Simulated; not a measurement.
Single-point calculation of Al2H2SF2 (charge +1)

System: Al2H2SF2, charge +1, multiplicity 2.
Method: UKS wB97X/STO-3G.

Some settings of this run were made unusual or wrong on purpose. The geometry comes from this level: PBE0-D4/def2-TZVP. Figures and captions count atoms from 1; the log counts them from 0 in places.

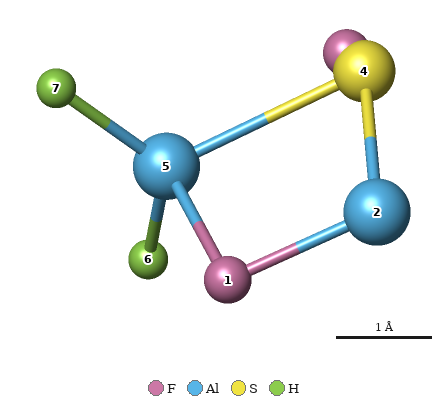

Figure 1. The input geometry (ball-and-stick view, seen at a tilt; atoms are numbered from 1 in the order of the input). Sticks mark near contacts.

Input
```yaml
crystal:
  periodic: [false, false, false]
  atoms:
    - {symbol: F, position_ang: [0.390829, -0.718030, 0.874585]}
    - {symbol: Al, position_ang: [0.291860, -1.282753, -0.757261]}
    - {symbol: F, position_ang: [-0.429245, 0.730939, -1.713170]}
    - {symbol: S, position_ang: [-0.429245, 0.430939, -1.713170]}
    - {symbol: Al, position_ang: [-0.271093, 1.117642, 0.489565]}
    - {symbol: H, position_ang: [-1.648693, 1.178844, 1.258251]}
    - {symbol: H, position_ang: [0.977830, 2.030699, 0.804089]}
basis:
  gaussian: {orbitals: STO-3G}
total_charge: 1
magnetization: {spin_polarized: true, initial_magnetization: 1}
hamiltonian: {xc: {name: wB97X}}
scf: {lower_state_search: off}
output: {forces: true}
```

Launch command:
```bash
dft run in.yaml --threads 2 --pin off --events-out ev --progress --plain --max-ram 4352MiB
```

What the program printed
```
Functional definition: wB97X
  name "wB97X"
  cite "Chai & Head-Gordon, J. Chem. Phys. 128, 084106 (2008) doi:10.1063/1.2834918"
  cite "Becke, J. Chem. Phys. 107, 8554 (1997) doi:10.1063/1.475007"
  parameter omega = 0.3/bohr
  parameter cx = 0.157706
  parameter cx1 = 0.726479
  parameter cx2 = 1.04760
  parameter cx3 = -5.70635
  parameter cx4 = 13.2794
  parameter css1 = -4.33879
  parameter css2 = 18.2308
  parameter css3 = -31.7430
  parameter css4 = 17.2901
  parameter cos1 = 2.37031
  parameter cos2 = -11.3995
  parameter cos3 = 6.58405
  parameter cos4 = -3.78132
  # The coefficients of nought are those of the uniform gas.
  exchange = spin_sum(e_x_unif_sr(omega)*poly(b97_u_x, 1 - cx, cx1, cx2, cx3, cx4)) + cx*exact_x_sr(omega)
      + exact_x_lr(omega)
  correlation = spin_sum(e_c_pw_same_spin*poly(b97_u_same, 1, css1, css2, css3, css4))
      + integral(e_c_pw_opposite_spin*poly(b97_u_opposite, 1, cos1, cos2, cos3, cos4))
these checks for a lower state are left out or cut short: stability, starts, cluster_reference, orbital_swaps, neighbouring_geometries, increment
480 factors; integrals over basis functions are off by at most 5.2e-5 eV
172 factors; integrals over basis functions are off by at most 8.4e-7 eV
mean field evaluation 1: about -27519.0240 eV, gradient 3.4e1 eV
mean field evaluation 2: about -27521.5716 eV, gradient 2.7e1 eV
mean field evaluation 4: about -27525.7319 eV, gradient 8.3e-1 eV
mean field evaluation 8: about -27525.8226 eV, gradient 7.2e-2 eV
mean field evaluation 16: about -27525.8229 eV, gradient 1.3e-4 eV
a density is far from that of the atoms, so the factors are made again for it
496 factors; integrals over basis functions are off by at most 1.7e-5 eV
172 factors; integrals over basis functions are off by at most 8.4e-7 eV
mean field -27525.82279697 eV, -1011.5553301159 hartree, gradient 1.9e-6 eV, S^2 0.766238; 0 other end points of the search recorded, 0 dependent functions left out
the calculation of the forces begins
reference -27525.82278024 eV, -1011.5553295009 hartree; 31, 30 occupied and 8, 9 virtual orbitals, 496 factors
Total energy: -27525.82278024 eV, -1011.5553295009 hartree
Atom 0 at     0.390829    -0.718030     0.874585 Å, force    -1.096503     2.813609    -1.385352 eV/Å
Atom 1 at     0.291860    -1.282753    -0.757261 Å, force     1.135550    -4.617627     1.141475 eV/Å
Atom 2 at    -0.429245     0.730939    -1.713170 Å, force    -3.795322 12575.300504    -3.847037 eV/Å
Atom 3 at    -0.429245     0.430939    -1.713170 Å, force     2.804970 -12572.526667     0.656546 eV/Å
Atom 4 at    -0.271093     1.117642     0.489565 Å, force     0.736682     0.297873     5.156790 eV/Å
Atom 5 at    -1.648693     1.178844     1.258251 Å, force     1.396555    -0.226112    -1.129337 eV/Å
Atom 6 at     0.977830     2.030699     0.804089 Å, force    -1.181932    -1.041580    -0.593085 eV/Å
Dipole moment:     0.129702    -0.097947    -0.449888 e Å
Checks for a lower state left out: stability, starts, cluster_reference, orbital_swaps, neighbouring_geometries, increment
```

What the run reported

- outcome: converged
- total energy: −27525.8228 eV
- ⟨S²⟩: 0.766
- largest force (length of the vector): 12575.302 eV/Å
- hardware: 2 threads of Arm Neoverse V1, 23 GiB of memory available, shared host
- wall time: 4.9 s (CPU time 9.5 s)
- peak memory: 0.13 GiB

What went wrong

A setting was made wrong on purpose: two atoms are placed far too close. The run converged all the same; its numbers are those of the faulty input and shouldn't be used.
